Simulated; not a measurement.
# N_Cl in KCl (Fm-3m), charge 0, part 2 of 2

How does the lattice of KCl (Fm-3m) respond to N_Cl at charge 0, and which states lie at the filling edge? The model is a cell of 54 host atoms with 1 Cl taken out and 1 N put in.

Plane-wave PAW DFT, PBEsol; relaxation and single points of a defect supercell.

So far: Starting point; Relaxing the atoms, PBEsol.

### Step 2. Relaxing the atoms, PBEsol (continued)

Level of this step: plane-wave PAW DFT, PBEsol; relaxation of all atoms of a defect supercell.

The steps of the relaxation:

```tsv
step	energy less that of the first step (eV)	largest force component (eV/Å)
1	0.0000	0.2207
2	-0.1506	0.0675
3	-0.1745	0.0248
4	-0.1746	0.0244
5	-0.1753	0.0168
```

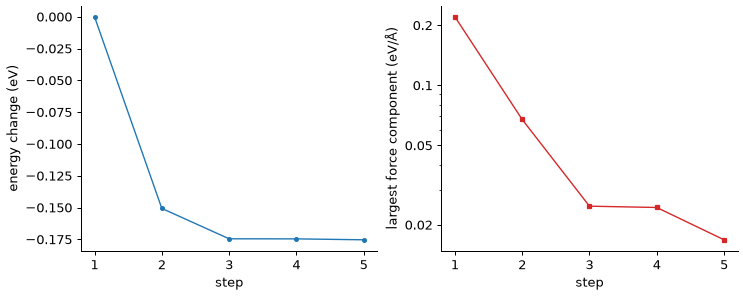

Energy and largest force along the relaxation.

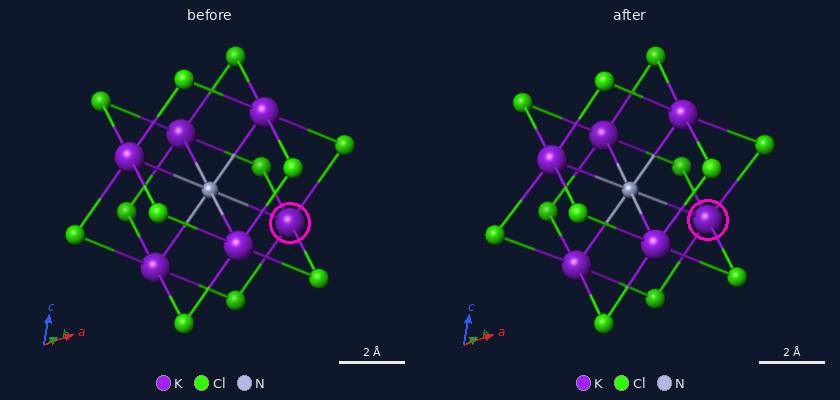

Before and after: the atoms that start within 5 Å of the centre. K51, which moves most, is ringed if it is among them.

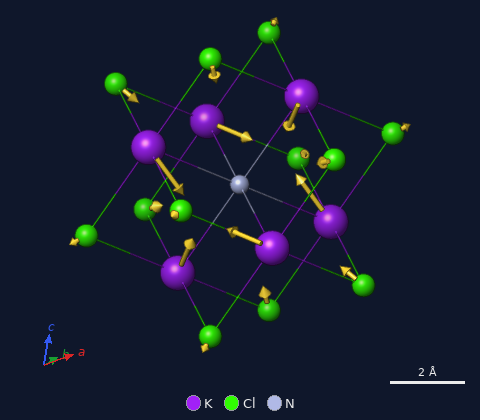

Displacements in the relaxation from the typed sites near the centre, exaggerated, the mean shift taken out; the longest in the cell stands for 0.11 Å.

The atoms that moved most (Å, from the sites as typed, ahead of the random displacement, the mean shift of all atoms taken out):

```tsv
atom	dx	dy	dz	length
K51	0.044	0.043	-0.095	0.113
K29	-0.045	-0.043	0.095	0.113
K47	0.040	-0.095	0.044	0.112
K45	0.093	-0.040	-0.045	0.111
K35	-0.093	0.040	0.045	0.110
K33	-0.040	0.093	-0.043	0.110
Cl32	0.002	0.037	-0.037	0.052
Cl44	0.036	0.001	-0.037	0.052
```

The largest force component ends at 0.0168 eV/Å, within the tolerance of 0.02 eV/Å. The energy fell by 0.18 eV, counted from the randomly displaced start.

Neighbours of N28 at the end:

```tsv
atom	distance (Å)
K47	3.026
K51	3.027
K29	3.027
K35	3.028
K33	3.030
K45	3.031
Cl24	4.362
Cl32	4.363
Cl12	4.363
Cl44	4.363
Cl16	4.366
Cl40	4.366
```

### Step 3. Single point on the relaxed structure

Defect states can disperse in a cell of this size, so the energy is taken again at a 2×2×2 shifted mesh, on the relaxed structure. This run also reports how far each state near the gap is spread, and the spin density at the nuclei.

The sampling is now a 2×2×2 shifted mesh.

Contents of q0_M2.point/input.yaml:

```yaml
crystal:
  checkpoint: "../q0_M2.relax.run"
  host: checkpoint
basis:
  ecutwfc: 420
  xc_grid: 2
hamiltonian:
  xc: pbesol
kpoints:
  mp_grid: { grid: [2, 2, 2], shift: [0.5, 0.5, 0.5] }
magnetization:
  spin_polarized: true
  initial_magnetization: 2
  spin_locking: { lock_magnetization: hard }
scf:
  occupations: { method: fermi_dirac, width: 0.01 }
  max_iter: 100
output:
  forces: true
  eigenvalues: true
  charged_corrections:
    epsilon: 2.38
    static_epsilon: 5.25
    defect_position: [0.5, 0.5, 0.5]
  eigenstates: { localisation: true }
  populations: true
  efg: {}
  band_densities: [{ bands: [v1, v1] }, { bands: [c1, c1] }]
  write_density: true
  write_potential: true
  volumetric_format: npy
checkpoint:
  read: "../q0_M2.relax.run"
  write: "../q0_M2.point.run"
  compress: false
  write_wavefunctions: false
  write_every: 100000
```

Launch:

```
> dft run input.yaml --threads 4 --pin off --max-ram 14131MiB --backend cpu --events-out ev --progress --plain --runs-dir out
```

Numbers of over 12 decimals in the logs are rounded to 6 here.

The log of the run:

```text
[...]
crystal.checkpoint: the structure is that of <dir>, a `relax` run, at its step 5: its result, under pbesol at a charge of 0 e; 54 atoms read, 0 with a starting moment; crystal.structure_sha256 for this input is
[...]
Crystal: 54 atoms, lattice volume = 1642.389 Å³
Basis set: ecut = 420 eV, 32143 PW (Γ), exchange–correlation on 180×180×180 points (8 copies of the dense FFT grid, shifted against one another)
Bands: 270, of which v1, the nominal top of the filled ones, is band 215 counted from 1 (214 counted from 0)
Symmetry: 1 space group operations
[...]
k-points: 4 of 8 (time reversal used)
[...]
Stability of the state it starts from, as read at its close in the collinear treatment: not read negative (Ritz values of 1 − χ₀K, real part plus size of imaginary part, from 0.090 to 0.10, by its mixing steps under no symmetry); [...]
Starting moments: Σ|m| = 2 μB on 54 of 54 sites; this step starts from the density that it was given
[...]
iter 1 solved again at ethr=3.90e-8 eV; its pass at ethr=3.10e-3 eV (dr2=1.68e-4 eV) is discarded
[...]
SCF iter   4: F=-68990.633934 eV  HF=-68990.633934 eV  |F-HF|=1.00e-7  |Δ(HF+E_count)|=   2.46e-6  Δρ=1.08e-6 (↑1.06e-6 ↓1.08e-6)  dr2=7.16e-8  dr2_m=2.20e-9  M=2.000 μB ∫|m|=2.065 μB  ethr=2.33e-11  ⟨swp⟩=17.2  Hψ=17990  notcnv=0
SCF 1 converged in 4 iterations: F = -68990.633934 eV  dr2 = 7.16e-8
[...]
SCF converged after 4 iterations
Magnetization: 2.0000 μB (216.0000 up, 214.0000 down)
Absolute magnetization: 2.0656 μB (∫|ρ↑−ρ↓|, with the PAW one-centre terms)
[...]
Per-site moments (μB) at R_I (Å): [(2.712001663046563e-5, 1.296567), (1.2658870922822531e-5, 1.287229), (3.549615204622521e-5, 1.286554), [... 51 left out ...]
Free energy (F): -68990.633934 eV
[...]
Internal energy: -68990.633934 eV  (E = F + TS)
E sigma→0 (E₀):  -68990.633934 eV
Fermi energy:    3.769683 (↑ 4.295860, ↓ 3.769683) eV
[...]
--- Forces (eV/Å), atoms counted from 1 ---
  atom   1  K      0.00000349    -0.00000386    -0.00006594
  atom   2  Cl    -0.00005868    -0.00038595    -0.00036980
  [... 21 atoms left out ...]
  atom  24  Cl    -0.00008350     0.00289866    -0.00266616
  [... 3 atoms left out ...]
  atom  28  N     -0.00146106    -0.00087004    -0.00004348
  atom  29  K      0.01734888     0.01537257     0.00025013
  [... 3 atoms left out ...]
  atom  33  K      0.01205781     0.00226047     0.01632205
  [... 1 atom left out ...]
  atom  35  K     -0.00205160    -0.01206501    -0.01718164
  [... 4 atoms left out ...]
  atom  40  Cl    -0.00033085     0.00062502     0.00025950
  [... 3 atoms left out ...]
  atom  44  Cl    -0.00049840     0.00042403     0.00079485
  atom  45  K      0.00143364     0.01124569     0.01707757
  [... 1 atom left out ...]
  atom  47  K     -0.01175577    -0.00025489    -0.01597919
  [... 3 atoms left out ...]
  atom  51  K     -0.01608870    -0.01522626    -0.00032826
  [... 3 atoms left out ...]
  max |Σ_I F_I| component: 7.75e-6 eV/Å
--- PAW observables at the nuclei: V_zz in 10²¹ V/m², potentials from the cell's mean, atoms counted from 1 ---
  [... 46 lines on atoms farther from the defect left out ...]
  atom  24  Cl V_zz =    +0.500922   η = 0.3929   by run symmetry: allowed
            electrostatic potential = -1772.771432 V   contact ρ = 24015.914967 e/Å³   contact ρ_s (e/Å³): all electrons +0.008382, valence +0.009098
  [... 6 lines on atoms farther from the defect left out ...]
  atom  28  N  V_zz =   -14.849382   η = 0.0004   by run symmetry: allowed
[...]
atom  29  K  V_zz =    +0.550340   η = 0.4073   by run symmetry: allowed
[...]
atom  33  K  V_zz =    +0.571535   η = 0.4063   by run symmetry: allowed
[...]
atom  35  K  V_zz =    +0.567483   η = 0.3983   by run symmetry: allowed
[...]
atom  40  Cl V_zz =    +0.493240   η = 0.4116   by run symmetry: allowed
[...]
atom  44  Cl V_zz =    +0.501353   η = 0.3857   by run symmetry: allowed
[...]
atom  45  K  V_zz =    +0.570951   η = 0.3892   by run symmetry: allowed
[...]
atom  47  K  V_zz =    +0.568936   η = 0.4160   by run symmetry: allowed
[...]
atom  51  K  V_zz =    +0.553163   η = 0.4069   by run symmetry: allowed
[...]
--- Band table (eV; the first three rows and the last of 8) ---
[...]
[... further k-points left out ...]
--- Löwdin populations: 54 sites ---
  site symbol       q [e]    m [muB]
     0      K      8.2404     0.0000
     1     Cl      7.7002     0.0000
  [... 21 atoms left out ...]
    23     Cl      7.6991     0.0017
  [... 3 atoms left out ...]
    27      N      5.6984     1.9802
    28      K      8.2393     0.0009
  [... 3 atoms left out ...]
    32      K      8.2389     0.0012
  [... 1 atom left out ...]
    34      K      8.2390     0.0012
  [... 4 atoms left out ...]
    39     Cl      7.6991     0.0017
  [... 3 atoms left out ...]
    43     Cl      7.6991     0.0017
    44      K      8.2390     0.0011
  [... 1 atom left out ...]
    46      K      8.2389     0.0012
  [... 3 atoms left out ...]
    50      K      8.2392     0.0010
  [... 3 atoms left out ...]
  spilling = 0.003782 (of n_electrons = 430.000000)
--- Band densities, each state counted as filled ---
  window                                       electrons  max residual (eV)  cut levels
  bands: [v1, v1]                    1.000000 + 1.000000             9.7e-5           0
  bands: [c1, c1]                    1.000000 + 1.000000             1.0e-4           0
```

Run time: 5.2 min. Hardware: 4 threads of Arm Neoverse V1, shared host; peak memory 8 GiB; 21 min of CPU time.

Reading the cycles: dr2 is the Hartree energy of the density residual (eV), the measure of convergence; HF is the Harris–Foulkes estimate of the energy, which meets the free energy F at convergence.

Under PBEsol at a 2×2×2 shifted mesh the largest force component on this structure is 0.02 eV/Å.

From eigenstates.tsv, first k-point; energies on the run's zero. The participation number counts the atoms that a state is spread over, of 54; bands count from 0.

```tsv
spin	band	energy (eV)	occupation	participation	largest share on	share
down	208	0.722	1.00	20.7	Cl50	0.09
down	209	0.722	1.00	20.6	Cl18	0.09
down	210	0.791	1.00	27.0	Cl6	0.05
down	211	0.855	1.00	27.0	Cl38	0.05
down	212	0.855	1.00	26.9	Cl6	0.05
down	213	3.430	1.00	1.3	N28	0.87
down	214	4.120	0.00	1.4	N28	0.85
down	215	4.122	0.00	1.4	N28	0.85
down	216	6.174	0.00	53.8	K1	0.02
down	217	7.284	0.00	53.9	K1	0.02
down	218	7.552	0.00	52.1	K27	0.03
up	210	0.790	1.00	27.1	Cl6	0.05
up	211	0.849	1.00	27.3	Cl38	0.05
up	212	0.849	1.00	27.3	Cl6	0.05
up	213	1.163	1.00	1.3	N28	0.86
up	214	1.164	1.00	1.3	N28	0.86
up	215	2.426	1.00	1.2	N28	0.90
up	216	6.152	0.00	53.8	N28	0.02
up	217	7.257	0.00	53.7	N28	0.03
up	218	7.551	0.00	52.2	K27	0.03
up	219	7.569	0.00	52.6	K19	0.02
up	220	7.569	0.00	52.6	K15	0.02
```

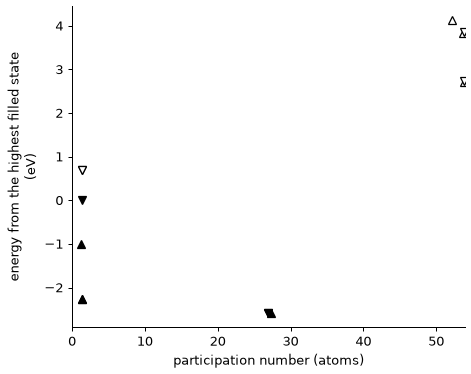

States next to the filling edge at the first k-point: energy against spread. Filled marks are occupied, open marks empty; triangles up and down are the spins.

Under PBEsol at the first k-point of a 2×2×2 shifted mesh, the highest filled state is spin down, spread over 1 of 54 atoms, and the lowest empty one, 0.69 eV above it, is spin down, spread over 1 of 54 atoms.

Löwdin populations of the atoms near the centre, and their excess over far atoms of the same element, which can also hold differences between inequivalent host sites (the log counts sites from 0):

```tsv
atom	distance from the centre (Å)	electrons	excess
N28	0.00	5.698	-
K45	3.03	8.239	-0.001
K47	3.03	8.239	-0.002
K29	3.03	8.239	-0.001
K51	3.03	8.239	-0.001
K33	3.03	8.239	-0.001
K35	3.03	8.239	-0.001
Cl44	4.36	7.699	-0.001
```

The largest moments in the atoms' spheres: N28 1.76, K47 0.00, K33 0.00, K35 0.00, K45 0.00, K51 0.00 μB.

Isotropic hyperfine couplings from the contact spin densities (Fermi contact term with core polarisation, no dipolar part), the largest:

```tsv
atom	isotope	distance from the centre (Å)	contact spin density (e/Å³)	A (MHz)
N28	14N	0.00	0.125	3.0
K47	39K	3.03	0.0711	1.1
K33	39K	3.03	0.0698	1.1
K35	39K	3.03	0.0692	1.1
K45	39K	3.03	0.0684	1.1
K51	39K	3.03	0.0656	1.0
K29	39K	3.03	0.0653	1.0
Cl12	35Cl	4.37	0.00839	0.3
Cl44	35Cl	4.36	0.00839	0.3
Cl24	35Cl	4.36	0.00838	0.3
```

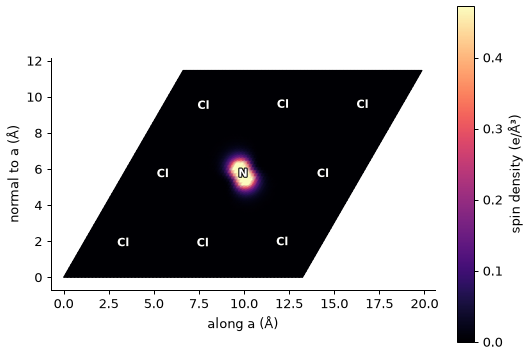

Spin density in the ac plane at fractional y = 0.500, through the centre, with atoms of Cl and N within 0.45 Å of it.

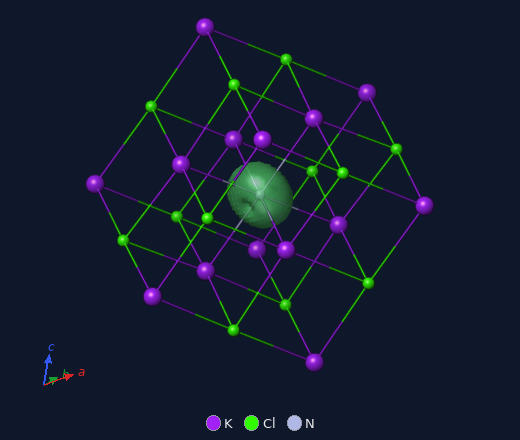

Surface of spin density = 0.11 e/Å³, which holds about 70 % of the integral of its size. Atoms within 5.5 Å of the centre are drawn.

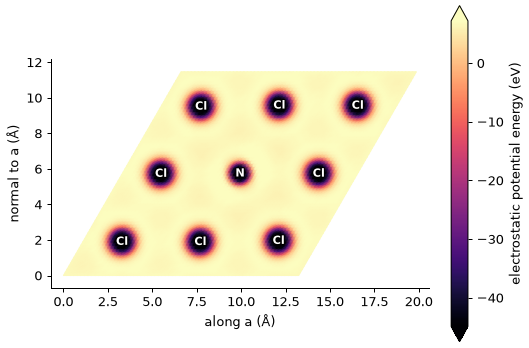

Electrostatic potential energy in the ac plane at fractional y = 0.500, through the centre, with atoms of Cl and N within 0.45 Å of it. With pseudopotentials it is smooth inside the atoms' cores, unlike the true potential.

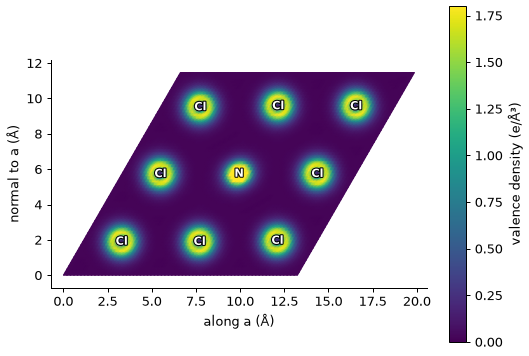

Valence density in the ac plane at fractional y = 0.500, through the centre, with atoms of Cl and N within 0.45 Å of it. It is the smooth field of the valence electrons, not physical close to the nuclei.

From the caveats of place-levels on the PBEsol run of this state at a 2×2×2 shifted mesh, each cut to its opening words:

- charge 0 (2 μB): its alignment with the host at atomic sites is doubtful: the cell is too small to show whether the defect's potential has decayed: take a larger one
- charge 0 (2 μB): flagged: stability check not made

### Step 4. Summary of results

| Quantity | Value |
| --- | --- |
| charge | 0 |
| total moment | 2.00 μB, locked in the input |
| energy gained in the first finished relaxation of this state as set up | 0.18 eV, from the randomly displaced start |
| largest displacement from the ideal sites | 0.11 Å |
| neighbours of N28 | K 3.03, K 3.03, K 3.03, K 3.03, K 3.03, K 3.03 Å |
| move of N28 off its site | 0.00 Å |
| highest filled state at the first k-point | spin down, spread over 1 of 54 atoms |
| lowest empty state at the first k-point | 0.69 eV above it, spin down, spread over 1 of 54 atoms |
| largest moment in an atom's sphere | 1.76 μB on N28 |
| largest contact hyperfine coupling | 3.0 MHz (14N, N28) |

At charge 0 the cell relaxes by 0.18 eV from its start (a figure that depends in part on that start) in its first finished relaxation; after the last one (PBEsol) atoms stand up to 0.11 Å from the ideal sites; at the first k-point the highest filled state is spread over 1 of 54 atoms and the lowest empty one lies 0.69 eV above it. place-levels (PBEsol) holds charge 0 at 2 μB (lowest) and 0 μB (1.27 eV over the lowest), and puts (0/−1) at 3.79 eV above the valence top, with a gap of 5.10 eV. The energy fell by 0.175 eV from the randomly displaced start; against the sites as typed, K51 ends farthest off, by 0.11 Å, once the mean shift is taken out. What this leaves open: PBEsol makes the gap too small and tends to spread out bound carriers.

[Logs are printed without paths, hosts, clocks, repeated set-up lines and the standing remarks that a program may print on its own settings, such as how far it seeks lower states.]

[Hosts, paths, dates, database ids (printed as entryN), source tags and the programs' standing remarks are cut or masked in the printed files.]

[A defect's name tells the site on which it was built; relaxed atoms can leave that site.]

[For some hosts the program warned that the k-mesh of the response run may be too coarse for force constants and the static dielectric constant; such warnings are not shown here.]
